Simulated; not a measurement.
# WS2 (Tungstenite): a many-body input that goes wrong, and its mend

What is wrong with this input for WS2 (Tungstenite)?

Program: an electronic-structure code. Level of theory: G0W0 on PBE, plane waves, PAW. Results are calculated unless marked as measured.

## Step 1: The structure

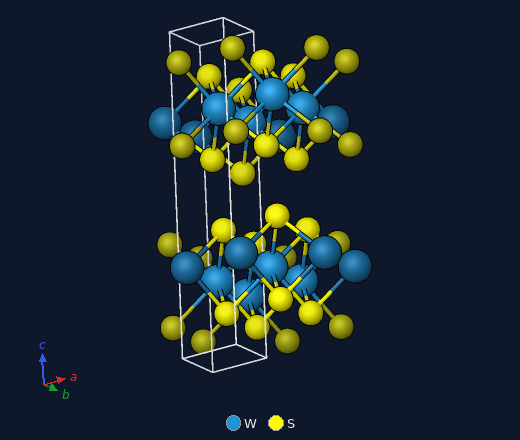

Start, viewed from a free direction; tungsten blue, sulfur yellow. 2×2×1 cells are drawn. Some periodic images of atoms are drawn too.

The cell and positions come from the Crystallography Open Database and are kept as given unless a step says otherwise. Spin-orbit coupling is left out unless a step names it. The default PAW set here is soft_2. Its files were made with PBE.

## Step 2: First try

The input, input.yaml:

```yaml
crystal:
  lattice:
    - [3.1532, 0.0, 0.0]
    - [-1.5766, 2.7307513032, 0.0]
    - [0.0, 0.0, 12.323]
  atoms:
    - { symbol: W, position: [0.3333333333, 0.6666666667, 0.25] }
    - { symbol: W, position: [0.6666666667, 0.3333333333, 0.75] }
    - { symbol: S, position: [0.3333333333, 0.6666666667, 0.6225] }
    - { symbol: S, position: [0.6666666667, 0.3333333333, 0.1225] }
    - { symbol: S, position: [0.3333333333, 0.6666666667, 0.8775] }
    - { symbol: S, position: [0.6666666667, 0.3333333333, 0.3775] }
kpoints:
  mp_grid: { grid: [6, 6, 2] }
hamiltonian:
  xc: pbe
scf:
  occupations: { method: fixed }
gw:
  n_empty_bands: 172
  ecut_chi: 10
  qp_bands: [v2, c2]
  qp_kpoints: band_edges
  screening: { model: contour_deformation }
```

Started as:

```
dft run input.yaml --threads 2 --pin off --max-ram 92160MiB --backend cuda --events-out ev --progress --plain --runs-dir out --devices 1 --max-vram 13GiB  # rebuilt from the run's record
```

Numbers of over 12 decimals in the logs are rounded to 6 here.

What it wrote:

```text
GPUs: using 1 of 1 available (devices: 1).
Engine: dft, x86_64-unknown-linux-gnu
Pseudopotentials: kind: paw
Pseudopotential: W, paw, valence charge 14, recommended cutoff 420 eV (normal), W.paw
Pseudopotential: S, paw, valence charge 6, recommended cutoff 420 eV (normal), S.paw
Functional definition: PBE
  parameter kappa = 0.804
  parameter beta = 0.066725
  exchange = pbe_x(kappa = kappa, mu = beta*pi^2/3)
  correlation = pbe_c(beta = beta)
device memory: the entry about to start is reckoned to put 1.1 GiB on a device that reports 58.9 GiB free (of which the cap on the GPU budget leaves the run 13.0 GiB)
GPU FFT provider: cuFFT
GPU libraries: cuBLAS 13.8.2, cuFFT 12.4.0, cuSOLVER 12.3.4
Crystal: 6 atoms, lattice volume = 106.108 Å³
Basis set: ecut = 420 eV, 2057 PW (Γ)
Bands: 32, of which v1, the nominal top of the filled ones, is band 26 counted from 1 (25 counted from 0)
Symmetry: 24 space group operations
Space group: P63/mmc (ITA 194), of the structure as read, at distance tolerance 4.7e-5 Å
k-points: 14 of 72
Non-local potential: W, projectors of the file, l = 0: 3, l = 1: 2, l = 2: 2, l = 3: 1
Non-local potential: S, projectors of the file, l = 0: 2, l = 1: 2, l = 2: 2
PAW form: soft (Blöchl's): semilocal exchange-correlation on the pseudo side does not see the compensation charge
PAW one-centre angular grid: W, 590 points (default); XC on 64 Gauss nodes
PAW one-centre angular grid: S, 110 points (default); XC on 64 Gauss nodes
Initial density: superposition of atomic densities (neutral atoms: chi_scale 0, normalization atom), corrected by the library's trained network
Initial wavefunctions: pseudopotential atomic-orbital guess
GPU buffer pool allocated for 51840 grid points (all kernels)
GPU transforms: local potential and band sums: pruned to the plane-wave sphere, on 24×24×90
Functional: x = pbe(κ = 0.804, μ = 0.219515), c = pbe(β = 0.066725)
SCF iter   1: F=—  HF=-24382.730793 eV  |F-HF|=—  |Δ(HF+E_count)|=         —  Δρ=5.24e-3  dr2=1.40e-2  ethr=1.77e-3  ⟨swp⟩=5.0  Hψ=1824  notcnv=0  defer=34
preconditioner: auto → Resta (q_TF=auto, 2.423 Å⁻¹)  ε∞=7.5  [insulator: Δε(μ)=0.973 eV  Ē_g=8.457 eV  n_scr=26 (ndim 8)  ℏωp=21.6 eV  f_vac=0.016  ε∞_Penn≈7.5]
SCF iter   2: F=—  HF=-24382.735470 eV  |F-HF|=—  |Δ(HF+E_count)|=   4.68e-3  Δρ=2.84e-3  dr2=2.39e-3  ethr=2.69e-5  ⟨swp⟩=2.1  Hψ=765  notcnv=0  defer=54
SCF iter   3: F=—  HF=-24382.739376 eV  |F-HF|=—  |Δ(HF+E_count)|=   3.91e-3  Δρ=1.10e-3  dr2=4.28e-4  ethr=4.59e-6  ⟨swp⟩=2.0  Hψ=668  notcnv=0  defer=54
SCF iter   4: F=—  HF=-24382.740069 eV  |F-HF|=—  |Δ(HF+E_count)|=   6.93e-4  Δρ=7.30e-5  dr2=8.85e-6  ethr=8.23e-7  ⟨swp⟩=2.0  Hψ=707  notcnv=0  defer=54
SCF iter   5: F=—  HF=-24382.740073 eV  |F-HF|=—  |Δ(HF+E_count)|=   3.94e-6  Δρ=1.93e-5  dr2=4.54e-7  ethr=1.70e-8  ⟨swp⟩=2.0  Hψ=653  notcnv=0  defer=7
SCF iter   6: F=-24382.740073 eV  HF=-24382.740073 eV  |F-HF|=3.11e-8  |Δ(HF+E_count)|=   2.32e-7  Δρ=5.46e-6  dr2=4.66e-8  ethr=1.92e-10  ⟨swp⟩=6.0  Hψ=1449  notcnv=0
SCF 1 converged in 6 iterations: F = -24382.740073 eV  dr2 = 4.66e-8
[...]
device memory: the entry about to start is reckoned to put 1.2 GiB (of the 1.3 GiB reckoned in all, the device holds 0.1 GiB already) on a device that reports 61.3 GiB free (of which the cap on the GPU budget leaves the run 12.9 GiB)
NSCF: frozen V_eff on 14 k-points, pencils in batches of 32, up to order 128
[...]
device memory: the entry about to start is reckoned to put 2.7 GiB on a device that reports 61.2 GiB free (of which the cap on the GPU budget leaves the run 13.0 GiB)
NSCF: frozen V_eff on 14 k-points
G₀W₀ screening: q 1/14
[... further progress lines ...]
SCF converged after 6 iterations
Free energy (F): -24382.740073 eV
Harris-Foulkes:  -24382.740073 eV  (|F-HF|=3.11e-8)
Internal energy: -24382.740073 eV  (E = F + TS)
E sigma→0 (E₀):  -24382.740073 eV
Fermi energy:    11.772355 eV
--- Per-component energies (eV) ---
  E_band       = -370.176484
  E_kinetic    = 1334.930425
  E_local      = -3493.891376  (includes V_loc(G=0)·N_el)
  E_nonlocal   = 114.816403
  E_hartree    = 1387.836124
  E_xc         = -925.296252
  E_vxc        = -831.408121  (∫ρ·V_xc dr)
  E_paw        = -19526.370332  (= ΣΔE_a)
  E_vpaw       = -270.301021  (= ΣTr[D̂ρ^β])
  E_aug_tail   = -0.000124  (compensation charges beyond the density's cutoff)
  E_ewald      = -3274.764942
  E_smearing   = -0.000000  (= −TS)
  E_closure    = 0.000000  (closes the sum)
  Σ components = -24382.740073   (vs F -24382.740073, Δ=0.00e0)
--- Band table (eV; the first three rows and the last of 14) ---
  k-point 0: bands = [... 22 lower, 9.5825, 10.2596, 10.5463, 11.7724, 14.0831, 14.0831, 14.0936, 14.0936, ... 2 higher]
  k-point 1: bands = [... 22 lower, 9.5557, 9.5557, 11.4543, 11.4543, 14.0758, 14.0758, 14.0758, 14.0758, ... 2 higher]
  k-point 2: bands = [... 22 lower, 9.4496, 10.3110, 10.5109, 10.9318, 13.3421, 13.7797, 13.9391, 14.0159, ... 2 higher]
  k-point 13: bands = [... 22 lower, 8.6637, 8.6637, 11.1204, 11.1204, 13.0734, 13.0734, 14.3557, 14.3557, ... 2 higher]
--- G₀W₀: contour deformation, 7 samples at zero and on the imaginary axis and 1 off it, 72 q-points, 172 empty bands' worth ---
  eigenvalues of the whole cell's RPA ε∞ on this k-mesh (on a slab, of 1 + 4πα/V) = 6.4238, 15.2882, 15.2882; static W/v taken at q = 0 is 0.068234
  gw.qp_kpoints: band_edges: 10 of 14 stored k-points solved, in 1 pass; an edge of the gap read off the rows below is read off those points alone
    valence top: of the k-points left out ik 6 came nearest to being solved in a further pass, in band 26 (counted from 1, as in the quasiparticle table): it holds the edge there only if its correction is more favourable than any solved in that band by at least 1.448 eV; those differ by 0.173 eV
    conduction bottom: of the k-points left out ik 4 came nearest to being solved in a further pass, in band 27 (counted from 1, as in the quasiparticle table): it holds the edge there only if its correction is more favourable than any solved in that band by at least 0.685 eV; those differ by 0.315 eV
    ik  band        ε_KS         Σx   Σc(E_QP)       V_xc       Z   E_QP_lin       E_QP  E_QP is
     0    25     10.5463   -18.2760     1.8015   -16.9847  0.7962    11.0530    11.0565  root
     0    26     11.7724   -19.4998     1.3460   -18.8127  0.8098    12.4280    12.4313  root
     0    27     14.0831   -13.7635    -3.3662   -18.4151  0.8095    15.4035    15.3685  root
     0    28     14.0831   -13.7635    -3.3662   -18.4151  0.8095    15.4035    15.3685  root
     1    25     11.4543   -19.2051     1.5770   -18.2106  0.8089    12.0337    12.0368  root
     1    26     11.4543   -19.2051     1.5770   -18.2106  0.8089    12.0337    12.0368  root
     1    27     14.0758   -13.7199    -3.3489   -18.3391  0.8091    15.3805    15.3461  root
     1    28     14.0758   -13.7199    -3.3489   -18.3391  0.8091    15.3805    15.3461  root
     2    25     10.5109   -18.8641     1.9142   -17.5097  0.7977    11.0667    11.0707  root
     2    26     10.9318   -19.1836     1.7305   -18.0464  0.8054    11.5215    11.5252  root
     2    27     13.3421   -13.3133    -3.1406   -17.4887  0.8098    14.3959    14.3770  root
     2    28     13.7797   -14.0801    -3.1475   -18.3749  0.8047    14.9552    14.9270  root
     3    25     10.8665   -19.2205     1.8362   -17.9488  0.8049    11.4277    11.4312  root
     3    26     10.8665   -19.2205     1.8362   -17.9488  0.8049    11.4277    11.4312  root
[...]
12    28     13.0733   -15.7447    -2.9418   -19.9202  0.8087    14.3337    14.3070  root
    13    25     11.1204   -18.8566     1.4822   -18.0821  0.8074    11.8235    11.8281  root
    13    26     11.1204   -18.8566     1.4822   -18.0821  0.8074    11.8235    11.8281  root
    13    27     13.0734   -15.7503    -2.9416   -19.9259  0.8086    14.3340    14.3074  root
    13    28     13.0734   -15.7503    -2.9416   -19.9259  0.8086    14.3340    14.3074  root
```

Wall time 9.8 s (1 × NVIDIA H100 80GB HBM3 (shared by 6 runs) with 2 threads of AMD EPYC 7R13 (Zen 3), shared host); peak memory 1.2 GiB; 9.9 s of CPU time.

In the SCF lines HF is the Harris–Foulkes energy and dr2 the Hartree energy of the density residual, in eV; the loop may stop once dr2 is under the threshold and the program's other checks hold. Hψ counts applications of the Hamiltonian.

Q: What is the fault?

The run ended normally, though the input holds a fault or crude settings.

The fault: screening cutoff of 10 eV. Nearly all local fields and short-range correlation are left out.

It printed a gap of 1.29 eV, which is an artefact of the settings.

## Step 3: A better input

G0W0 replaces the xc potential by the self-energy, built once from these orbitals. Only a window of levels is corrected, while the sums run over the empty bands that the input names.

Edit input.yaml of step 2 so:

```diff
@@ -19,4 +19,4 @@
 gw:
-  n_empty_bands: 172
-  ecut_chi: 10
+  n_empty_bands: 316
+  ecut_chi: 120
   qp_bands: [v2, c2]
```

What it wrote:

```text
GPUs: using 1 of 1 available (devices: 1).
[...]
GPU FFT provider: cuFFT
GPU libraries: cuBLAS 13.8.2, cuFFT 12.4.0, cuSOLVER 12.3.4
Crystal: 6 atoms, lattice volume = 106.108 Å³
Basis set: ecut = 420 eV, 2057 PW (Γ)
Bands: 32, of which v1, the nominal top of the filled ones, is band 26 counted from 1 (25 counted from 0)
[... 1 set-up line as in the run before ...]
[...]
k-points: 14 of 72
[...]
GPU buffer pool allocated for 51840 grid points (all kernels)
[...]
SCF iter   1: F=—  HF=-24382.730793 eV  |F-HF|=—  |Δ(HF+E_count)|=         —  Δρ=5.24e-3  dr2=1.40e-2  ethr=1.77e-3  ⟨swp⟩=5.0  Hψ=1824  notcnv=0  defer=34
[...]
SCF iter   6: F=-24382.740073 eV  HF=-24382.740073 eV  |F-HF|=3.11e-8  |Δ(HF+E_count)|=   2.32e-7  Δρ=5.46e-6  dr2=4.66e-8  ethr=1.92e-10  ⟨swp⟩=6.0  Hψ=1449  notcnv=0
SCF 1 converged in 6 iterations: F = -24382.740073 eV  dr2 = 4.66e-8
[...]
0    25     10.5463   -18.2760     1.0484   -16.9847  0.7516    10.3023    10.3033  root
     0    26     11.7724   -19.4998     0.5300   -18.8127  0.7572    11.6151    11.6154  root
     0    27     14.0831   -13.7635    -4.2710   -18.4151  0.7581    14.4662    14.4638  root
     0    28     14.0831   -13.7635    -4.2710   -18.4151  0.7581    14.4662    14.4638  root
     1    25     11.4543   -19.2051     0.7940   -18.2106  0.7575    11.2533    11.2538  root
     1    26     11.4543   -19.2051     0.7940   -18.2106  0.7575    11.2533    11.2538  root
     1    27     14.0758   -13.7199    -4.2469   -18.3391  0.7575    14.4504    14.4481  root
     1    28     14.0758   -13.7199    -4.2469   -18.3391  0.7575    14.4504    14.4481  root
[...]
13    25     11.1204   -18.8566     0.5845   -18.0821  0.7601    10.9300    10.9304  root
    13    26     11.1204   -18.8566     0.5845   -18.0821  0.7601    10.9300    10.9304  root
    13    27     13.0734   -15.7503    -3.8683   -19.9259  0.7584    13.3820    13.3808  root
    13    28     13.0734   -15.7503    -3.8683   -19.9259  0.7584    13.3820    13.3808  root
[key lines of the parts left out:]
SCF converged after 6 iterations
Free energy (F): -24382.740073 eV
Fermi energy:    11.772355 eV
```

Wall time 17 s (1 × NVIDIA H100 80GB HBM3 (shared by 6 runs) with 2 threads); peak memory 1.5 GiB.

Numbers from this step:

```yaml
bands_summed: 342
rpa_eps_infinity_on_this_mesh_eigenvalues: 5.922, 13.98, 13.98
plane_waves_in_the_screening_matrix: 317
q_points_in_the_mesh: 72
g0w0_gap_on_the_mesh: 1.349 eV
k_of_the_valence_top: 0, 0, 0
k_of_the_conduction_bottom: 0.1667, 0.1667, 0
starting_gap_on_the_mesh: 0.9775 eV
z_at_the_valence_top: 0.7572
z_at_the_conduction_bottom: 0.7683
least_direct_g0w0_gap_on_the_computed_points: 2.318 eV
```

The gap on the mesh goes from 0.98 eV to 1.35 eV, a correction of +0.37 eV. Between the two edge states, bare exchange in place of the xc potential would open the gap by 4.62 eV, and correlation takes back 4.25 eV.

## Step 4: Outcome

```
first try  : converged after 9.8 s
better run : G0W0 gap on the mesh 1.35 eV (6×6×2 mesh, 316 empty bands, screening to 120 eV)
```

In words: The second run differs in: empty bands and screening cutoff (eV). Bands and cutoff are finite, so the gap is not at the basis limit. The miss can reach some tenths of an eV and take either sign; the mesh is an error of its own. The 6×6×2 mesh is coarse for this cell (its supercell is 19 Å along the shortest edge). The RPA ε∞ on it, from the PBE start, is 5.92 and 13.98; such meshes misread the long-range screening, most where the gap is narrow. The many-body steps are scalar-relativistic: spin-orbit coupling is not in them.

[Paths, hosts, dates, memory and timing lines, banners, echoed tables and standing remarks are left out of the program output.]

[Logs are printed without paths, hosts, clocks, repeated set-up lines and the standing remarks that a program may print on its own settings, such as how far it seeks lower states.]

[Runs of the session that timed out or met a known fault of the program may be left out.]

[Cells called generated may have been cut or substituted from an entry of the Crystallography Open Database or the Materials Project.]

[Hosts, paths, dates, database ids (printed as entryN), source tags and the programs' standing remarks are cut or masked in the printed files.]
